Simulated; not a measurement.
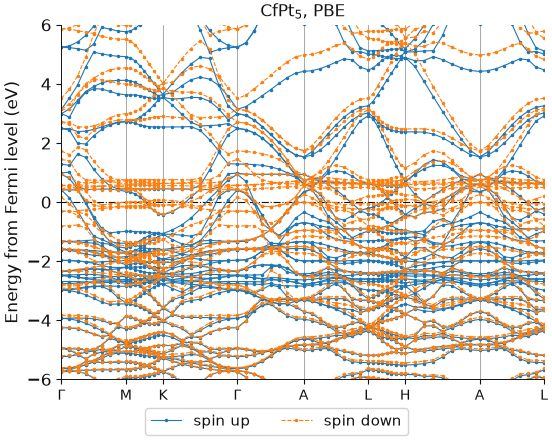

Band structure. Energies are counted from the Fermi level. The path runs straight from each named point to the next.

Question: Which Bravais lattice do the labels of the path belong to?

Answer: A hexagonal (primitive) lattice: the path Γ–M–K–Γ–A–L–H–A–L runs through the special points of its Brillouin zone.

Calculation on CfPt5, space group P6/mmm (No. 191), 6 atoms in the cell.

Level of theory: DFT, PBE, all-electron PAW with datasets made for the crystal, scalar-relativistic, spin-polarised, 7×7×7 k mesh, Fermi-Dirac smearing of 0.05 eV.

Question: Metal, semiconductor or insulator?

Answer: A metal: bands cross the Fermi level along this path.

Question: Which levels at L lie nearest to the Fermi level?

Answer: At L the nearest levels lie 0.06 eV below and 0.21 eV above the Fermi level.

The run may have settled in a state above the lowest, so this need not be the ground state. The cell is at 10 GPa in this functional. Spin-orbit coupling is left out, which matters for Cf and Pt.

The run behind this (6 atoms in its input) took 18 min of wall time on 2 threads (processor not recorded). The program was a development build.
